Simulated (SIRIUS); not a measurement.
System: ZrB₂ (space group P6/mmm).

Calculation (SIRIUS 7.12.0): all-electron LAPW DFT, no spin polarisation; energies at scaled volumes of the given cell, shape and fractions fixed, counted from the fit's minimum, third-order Birch-Murnaghan fit. All runs: no spin polarisation.

```tsv
setting	value
k mesh	10×10×8
occupations	Fermi–Dirac
smearing width	0.05 eV
potentials	all electron FP LAPW
```

What does the calculation give for the energy against volume, with one curve for each functional? The cases: AM05; PBEsol.

The fitted equilibrium volumes, smallest first, are AM05 10.044, PBEsol 10.080 Å³/atom. The fitted bulk moduli, smallest first, are PBEsol 250.7, AM05 251.9 GPa.

AM05:
| volume (Å³/atom) | energy (meV/atom) |
| --- | --- |
| 9.63 | 14.05 |
| 9.84 | 3.38 |
| 10.04 | 0.00 |
| 10.25 | 3.21 |
| 10.45 | 12.33 |
| 10.66 | 26.92 |
| 10.86 | 46.40 |

PBEsol:
| volume (Å³/atom) | energy (meV/atom) |
| --- | --- |
| 9.63 | 16.61 |
| 9.84 | 4.67 |
| 10.04 | 0.10 |
| 10.25 | 2.18 |
| 10.45 | 10.21 |
| 10.66 | 23.77 |
| 10.86 | 42.26 |

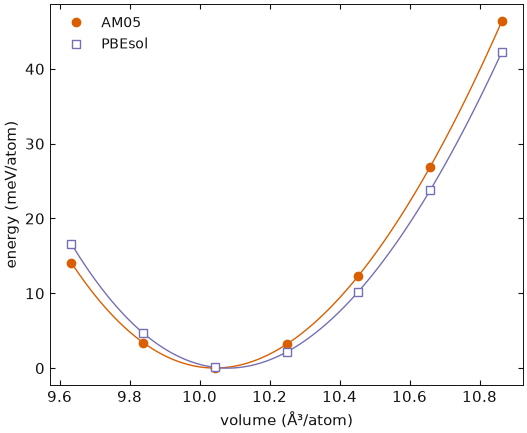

Keep in mind: shape and atomic fractions are frozen while scaling, which makes layered, chain and framework solids too stiff.

Wall time of the runs with 3 atoms in the input: AM05 equation of state, 8.5 min on one thread of Arm Neoverse V2; PBEsol equation of state, 18 min on one thread of Intel Xeon at 2.5 GHz (Skylake/Cascade Lake). The times give a sense of scale, and aren't a controlled comparison. The hosts were shared with other jobs, which can slow a run.
